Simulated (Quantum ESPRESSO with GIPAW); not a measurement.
# SiP₂O₇: what parts the ¹⁷O shieldings of O(1) and O(4)

SiP₂O₇ (space group P2₁/c, No. 14). Shieldings were computed by the GIPAW method with PBEsol in Quantum ESPRESSO, after the atoms had been relaxed in the given cell. The method adds up four parts: the currents of the core electrons, of the valence electrons as smooth waves, and two corrections for what these waves miss close to the nucleus, one diamagnetic and one paramagnetic.

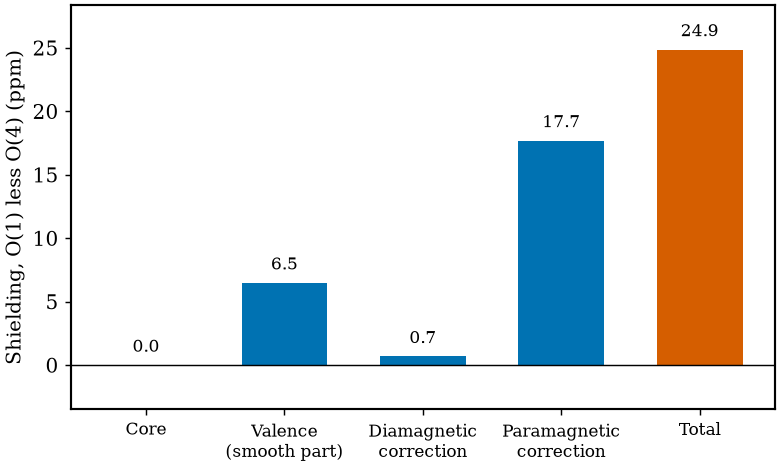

```
site                          neighbours   core  valence  diamagnetic corr. paramagnetic corr. shielding (ppm)
O(4)  one P and one Si at 1.53 to 1.77 Å  270.5     32.7               18.2              −198.4            123.0
O(2)  one P and one Si at 1.53 to 1.76 Å  270.5     32.8               18.2              −197.9            123.7
O(3)  one P and one Si at 1.52 to 1.83 Å  270.5     37.9               18.4              −185.7            141.2
O(1)       the bridge P–O–P (angle 180°)  270.5     39.1               18.9              −180.7            147.8
```

O(1) is shielded by 24.9 ppm more than O(4). Most of this, 17.7 ppm, comes from the paramagnetic correction. The core, though it shields strongly, is taken from the free atom and drops out of the difference. Paramagnetic currents need empty states that the field can mix in, so they answer to bonding far more than diamagnetic ones do. The structure is taken as given: this run doesn't tell whether it is the form that the compound takes at room conditions.

Measured cost of this study's runs, whether or not they are used above (PBEsol, SiP2O7, 20 atoms, k-mesh 4×3×3, cutoff 55 Ry), all on 4 MPI ranks of Arm Neoverse V2, shared host:

| program | run | wall time |
| --- | --- | --- |
| Quantum ESPRESSO's pw.x | SCF | 4.2 min |
| Quantum ESPRESSO's gipaw.x | NMR shieldings | 25 min |

Each time is that of one step. Some steps read the files of earlier runs, which need not all be listed here.

[This study's Quantum ESPRESSO runs used a patched development version (8.0dev).]
